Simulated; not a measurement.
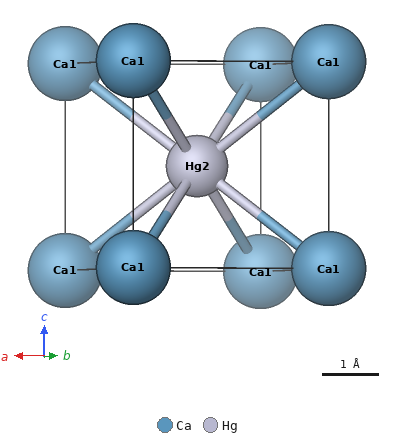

**Figure 1.** The structure as given in the input (ball-and-stick view of the cell of the calculation, seen at an oblique angle; atoms are numbered from 1 in the order of the input).

**Single-point calculation of CaHg**

CaHg (Pm-3m, 2 atoms in the cell), computed with DFT, PBEsol, PAW with the program's default frozen-core files, scalar-relativistic; levels and slopes on a fine mesh, independent-particle optical spectra, no spin polarisation.

The structure derives from a Materials Project entry. It belongs to a series of runs on one base structure; here: PAW files in place of LAPW. Figures and captions count atoms from 1; the log counts them from 0 in places.

The input
```yaml
crystal:
  lattice:
    - [3.72126518782, 0.0, 0.0]
    - [0.0, 3.72126518782, 0.0]
    - [0.0, 0.0, 3.72126518782]
  atoms:
    - { symbol: Ca, position: [0.0, 0.0, 0.0] }
    - { symbol: Hg, position: [0.5, 0.5, 0.5] }
kpoints:
  mp_grid: { grid: [10, 10, 10] }
scf:
  occupations: { method: fermi_dirac, width: 0.1 }
hamiltonian:
  xc: pbesol
  pseudopotentials: { kind: paw }
output:
  forces: true
  stress: true
  eigenvalues: true
  eigenstates:
    nscf_kmesh: { grid: [16, 16, 16] }
    de_dk: true
    e_range: [-14, 14]
  optics:
    e_range: [0, 25]
    de: 0.2
    sigma: 0.25
    bands: { spectra_wanted_up_to: 25 }
    nscf_kmesh: { grid: [16, 16, 16] }
    drude_damping: 0.2
checkpoint:
  write: ck
  write_wavefunctions: false
```

Launch command:
```bash
dft run input.yaml --threads 1 --pin off --max-ram 3072MiB --backend cpu --events-out ev --progress --plain --runs-dir out
```

The program's output
```
Engine: dft, x86_64-unknown-linux-gnu
Pseudopotentials: kind: paw
Pseudopotential: Ca, paw, valence charge 10, recommended cutoff 420 eV (normal), Ca.paw
Pseudopotential: Hg, paw, valence charge 20, recommended cutoff 420 eV (normal), Hg.paw
Functional definition: PBEsol
  exchange = pbesol_x
  correlation = pbesol_c
Crystal: 2 atoms, lattice volume = 51.531 Å³
Basis set: ecut = 420 eV, 1021 PW (Γ), exchange–correlation on 50×50×50 points (8 copies of the dense FFT grid, shifted against one another)
Bands: 19, of which v1, the nominal top of the filled ones, is band 15 counted from 1 (14 counted from 0)
Symmetry: 48 space group operations
Space group: Pm-3m (ITA 221), of the structure as read, at distance tolerance 3.7e-5 Å
k-points: 56 of 1000
Non-local potential: Ca, projectors of the file, l = 0: 3, l = 1: 2, l = 2: 2
Non-local potential: Hg, projectors of the file, l = 0: 3, l = 1: 2, l = 2: 2, l = 3: 1
PAW form: soft (Blöchl's): semilocal exchange-correlation on the pseudo side does not see the compensation charge
PAW frozen core: Ca, regenerated for the run's functional, and the local potential with it (the file was generated under x = pbe(κ = 0.804, μ = 0.2195149727645171), c = pbe(β = 0.06672455060314922))
PAW frozen core: Hg, regenerated for the run's functional, and the local potential with it (the file was generated under x = pbe(κ = 0.804, μ = 0.2195149727645171), c = pbe(β = 0.06672455060314922))
PAW one-centre angular grid: Ca, 110 points (default); XC on 64 Gauss nodes
PAW one-centre angular grid: Hg, 590 points (default); XC on 64 Gauss nodes
Initial density: superposition of atomic densities (neutral atoms: chi_scale 0, normalization atom), corrected by the library's trained network
Initial wavefunctions: pseudopotential atomic-orbital guess
Functional: x = pbesol(κ = 0.804, μ = 0.12345679012345678), c = pbesol(β = 0.046)
SCF iter   1: F=—  HF=-15463.004207 eV  |F-HF|=—  |Δ(HF+E_count)|=         —  Δρ=3.22e-3  dr2=6.16e-3  ethr=1.77e-3  ⟨swp⟩=5.8  Hψ=5221  notcnv=0
preconditioner: auto → Kerker (q_TF=auto, 2.493 Å⁻¹)  [metal: Δε(μ)=0.046 eV  Ē_g=13.332 eV  σ=0.100 eV  W_gap=0.11  n_scr=18 (ndim 8)  ℏωp=23.1 eV  f_vac=0.000  D(μ)=0.97/eV (n_scr^D=6)]
SCF iter   2: F=—  HF=-15463.003001 eV  |F-HF|=—  |Δ(HF+E_count)|=   1.21e-3  Δρ=1.65e-3  dr2=1.81e-3  ethr=2.05e-5  ⟨swp⟩=2.5  Hψ=2056  notcnv=0
SCF iter   3: F=—  HF=-15463.002280 eV  |F-HF|=—  |Δ(HF+E_count)|=   7.22e-4  Δρ=4.45e-4  dr2=9.79e-5  ethr=6.04e-6  ⟨swp⟩=2.0  Hψ=1665  notcnv=0
SCF iter   4: F=—  HF=-15463.002234 eV  |F-HF|=—  |Δ(HF+E_count)|=   4.59e-5  Δρ=1.55e-4  dr2=1.55e-5  ethr=3.26e-7  ⟨swp⟩=2.0  Hψ=1847  notcnv=0
SCF iter   5: F=—  HF=-15463.002221 eV  |F-HF|=—  |Δ(HF+E_count)|=   1.29e-5  Δρ=3.62e-5  dr2=8.19e-7  ethr=5.16e-8  ⟨swp⟩=2.0  Hψ=1476  notcnv=0
SCF iter   6: F=—  HF=-15463.002228 eV  |F-HF|=—  |Δ(HF+E_count)|=   6.77e-6  Δρ=8.81e-6  dr2=4.00e-8  ethr=2.73e-9  ⟨swp⟩=2.2  Hψ=1510  notcnv=0
SCF iter   7: F=—  HF=-15463.002228 eV  |F-HF|=—  |Δ(HF+E_count)|=   6.81e-9  Δρ=3.21e-6  dr2=8.64e-9  ethr=1.33e-10  ⟨swp⟩=3.0  Hψ=1907  notcnv=0
SCF iter   8: F=—  HF=-15463.002228 eV  |F-HF|=—  |Δ(HF+E_count)|=   2.07e-9  Δρ=5.30e-7  dr2=3.41e-10  ethr=2.88e-11  ⟨swp⟩=2.0  Hψ=1459  notcnv=0
SCF iter   9: F=-15463.002228 eV  HF=-15463.002228 eV  |F-HF|=0.00e0  |Δ(HF+E_count)|=  1.09e-10  Δρ=1.18e-7  dr2=9.51e-12  ethr=1.00e-12  ⟨swp⟩=4.2  Hψ=4967  notcnv=0
SCF 1 converged in 9 iterations: F = -15463.002228 eV  dr2 = 9.51e-12
  greatest PAW one-centre occupation: 1.000 electrons in one spin orbital (limit 2), on the Hg atom at site 1 (counted from 0), in its partial waves of l = 0
```

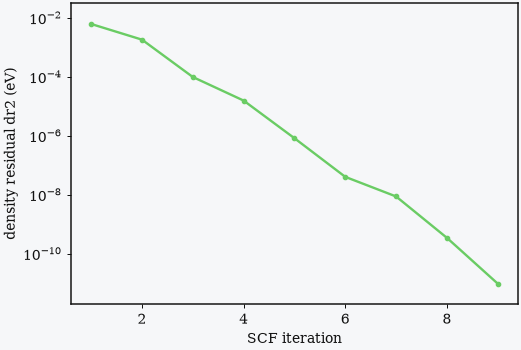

**Figure 2.** Convergence of the self-consistent field: density residual dr2 against the SCF iteration. The residual falls at every step.

```
NSCF: frozen V_eff on 165 k-points
Optics k sum: 0 of 165 k-points
Optics k sum: 9 of 165 k-points
Optics k sum: 17 of 165 k-points
Optics k sum: 25 of 165 k-points
Optics k sum: 33 of 165 k-points
Optics k sum: 42 of 165 k-points
Optics k sum: 50 of 165 k-points
Optics k sum: 58 of 165 k-points
Optics k sum: 66 of 165 k-points
Optics k sum: 75 of 165 k-points
Optics k sum: 83 of 165 k-points
Optics k sum: 91 of 165 k-points
Optics k sum: 99 of 165 k-points
Optics k sum: 108 of 165 k-points
Optics k sum: 116 of 165 k-points
Optics k sum: 124 of 165 k-points
Optics k sum: 132 of 165 k-points
Optics k sum: 141 of 165 k-points
Optics k sum: 149 of 165 k-points
Optics k sum: 157 of 165 k-points
Optics k sum: 165 of 165 k-points
Optics k sum: 0 of 165 k-points
Optics k sum: 9 of 165 k-points
Optics k sum: 17 of 165 k-points
Optics k sum: 25 of 165 k-points
Optics k sum: 33 of 165 k-points
Optics k sum: 42 of 165 k-points
Optics k sum: 50 of 165 k-points
Optics k sum: 58 of 165 k-points
Optics k sum: 66 of 165 k-points
Optics k sum: 75 of 165 k-points
Optics k sum: 83 of 165 k-points
Optics k sum: 91 of 165 k-points
Optics k sum: 99 of 165 k-points
Optics k sum: 108 of 165 k-points
Optics k sum: 116 of 165 k-points
Optics k sum: 124 of 165 k-points
Optics k sum: 132 of 165 k-points
Optics k sum: 141 of 165 k-points
Optics k sum: 149 of 165 k-points
Optics k sum: 157 of 165 k-points
Optics k sum: 165 of 165 k-points
Optics k sum: 0 of 165 k-points
Optics k sum: 9 of 165 k-points
Optics k sum: 17 of 165 k-points
Optics k sum: 25 of 165 k-points
Optics k sum: 33 of 165 k-points
Optics k sum: 42 of 165 k-points
Optics k sum: 50 of 165 k-points
Optics k sum: 58 of 165 k-points
Optics k sum: 66 of 165 k-points
Optics k sum: 75 of 165 k-points
Optics k sum: 83 of 165 k-points
Optics k sum: 91 of 165 k-points
Optics k sum: 99 of 165 k-points
Optics k sum: 108 of 165 k-points
Optics k sum: 116 of 165 k-points
Optics k sum: 124 of 165 k-points
Optics k sum: 132 of 165 k-points
Optics k sum: 141 of 165 k-points
Optics k sum: 149 of 165 k-points
Optics k sum: 157 of 165 k-points
Optics k sum: 165 of 165 k-points
NSCF: frozen V_eff on 165 k-points
output.optics: what the bands over the 57 summed would add to eps1, eps2 and the energy-loss function is held between a lower and an upper bound (5 Lanczos steps). eps1, eps2 and their loss function (loss_summed_bands) are given on every row as the summed bands alone make them. Along an axis, on a row where the two bounds hold the loss function to about 1 % of the greater of itself and 0.5 % of |1/eps|, its cell (loss_completed) is given, with the completed eps1 and eps2 that it is formed of (a cell that is left empty reads nan in the table and null in the record). The two bounds hold it so along every axis on all 125 rows up to 25.000 eV. The run works to bound the rows up to 25.000 eV and no higher ones: a peak of the loss function over that energy may be left empty with no warning. To have the run work for it, set output.optics.bands.spectra_wanted_up_to to a higher energy. perfect_screening_sum, loss_f_sum_n_eff and, beside carriers, perfect_screening_limit are those of loss_summed_bands: over the bounded function the two sums would run over rows that are not all bounded, and lack what the bands left out lay past the top of the energy grid. Bounded is said of the bands left out alone, which are those that the basis at basis.ecutwfc holds: it says nothing of that cutoff, of the k-point mesh, of what the sum inside its cells errs by (eps2_relative_error), of the factors of all_electron_strengths, nor of how far the SCF is converged. The bands left out are taken at the k-points, and what their mean over the points' cells stands off that by is in neither bound: the run's estimate of it, which the test of a row counts in, is 0.03 % of |eps| at the most among the values given; where the mean stood off by over 0.5 % the points' spread read 0.1 to 3 times that
SCF converged after 9 iterations
Free energy (F): -15463.002228 eV
Harris-Foulkes:  -15463.002228 eV  (|F-HF|=0.00e0)
Internal energy: -15462.968376 eV  (E = F + TS)
E sigma→0 (E₀):  -15462.985302 eV
Entropy (-TS):   -0.033852 eV (-16.926 meV/atom)
Fermi energy:    11.191350 eV
--- Per-component energies (eV) ---
  E_band       = -573.791568
  E_kinetic    = 882.453842
  E_local      = -3599.810183  (includes V_loc(G=0)·N_el)
  E_nonlocal   = 138.590204
  E_hartree    = 1472.930024
  E_xc         = -355.743222
  E_vxc        = -433.300856  (∫ρ·V_xc dr)
  E_paw        = -10636.439442  (= ΣΔE_a)
  E_vpaw       = -507.585352  (= ΣTr[D̂ρ^β])
  E_aug_tail   = 0.000893  (compensation charges beyond the density's cutoff)
  E_ewald      = -3365.397938
  E_core_change = 0.447446  (= ΣΔE_core)
  E_smearing   = -0.033852  (= −TS)
  E_closure    = 0.000000  (closes the sum)
  Σ components = -15463.002228   (vs F -15463.002228, Δ=0.00e0)
--- Forces (eV/Å), atoms counted from 1 ---
  atom   1  Ca    -0.00000000    -0.00000000     0.00000000
  atom   2  Hg     0.00000000     0.00000000     0.00000000
  max |Σ_I F_I| component: 1.22e-28 eV/Å
--- Stress (GPa, compression-positive) ---
        0.005692      -0.000000       0.000000
       -0.000000       0.005692       0.000000
        0.000000       0.000000       0.005692
  P = ⅓ Tr σ = 0.0057 GPa (0.057 kbar)
--- Band table (eV; the first three rows and the last of 56) ---
  k-point 0: bands = ["-104.1044", "-52.4611", "-52.4611", "-52.4611", "-29.7958", "-10.8456", "-10.8456", "-10.8456", "3.7338", "3.7338", "3.8140", "4.2618", "4.2618", "4.2618", "13.0632", "13.0632", "15.7998", "15.7998", "15.7998"]
  k-point 1: bands = ["-104.1044", "-52.4613", "-52.4611", "-52.4611", "-29.7948", "-10.8602", "-10.8447", "-10.8447", "3.7431", "3.7670", "3.9480", "4.2483", "4.2483", "4.2656", "12.8340", "13.0542", "15.0428", "15.0428", "15.3343"]
  k-point 2: bands = ["-104.1044", "-52.4619", "-52.4611", "-52.4611", "-29.7922", "-10.8979", "-10.8422", "-10.8422", "3.7677", "3.8390", "4.2133", "4.2133", "4.2757", "4.3595", "11.8919", "13.0299", "14.4216", "14.4216", "15.1137"]
  k-point 55: bands = ["-104.1044", "-52.4630", "-52.4630", "-52.4630", "-29.7667", "-10.9550", "-10.9550", "-10.9550", "3.9001", "3.9001", "3.9001", "4.5907", "4.5907", "9.5489", "10.5053", "10.5053", "10.5053", "16.4878", "16.4878"]
--- Fermi surface from the table of eigenstates, both spin states counted (twice the sheets' area in a run without spin) ---
  How far the three rows differ hints at the mesh's error and does not bound it.
  reading                E - E_F (eV)   area (Å⁻²)  resistivity times mean free path along x, y, z (Ω·m²), under one mean free path over the surface
  by tetrahedra                0.0372       28.888  1.0583e-15  1.0583e-15  1.0583e-15
  by the states' slopes        0.0314       24.567  1.2444e-15  1.2444e-15  1.2444e-15
  on every second point        0.0466       24.917  1.2269e-15  1.2269e-15  1.2269e-15
```

Summary

| quantity | value |
| --- | --- |
| outcome | converged |
| space group (tolerance 0.01 Å) | Pm-3m (221) |
| electrons treated | 30 |
| free energy | −15463.0022 eV |
| Fermi energy | 11.191 eV |
| pressure | 0.01 GPa |
| largest force (length of the vector) | under 0.001 eV/Å |
| hardware | 1 thread of Intel Xeon (Sapphire Rapids), 64 GiB of memory available, shared host |
| wall time | 1.7 min |
| peak memory | 1.2 GiB |

The program warns: the optical spectrum is taken on partly filled bands. Spin–orbit coupling is left out, which matters for Hg.
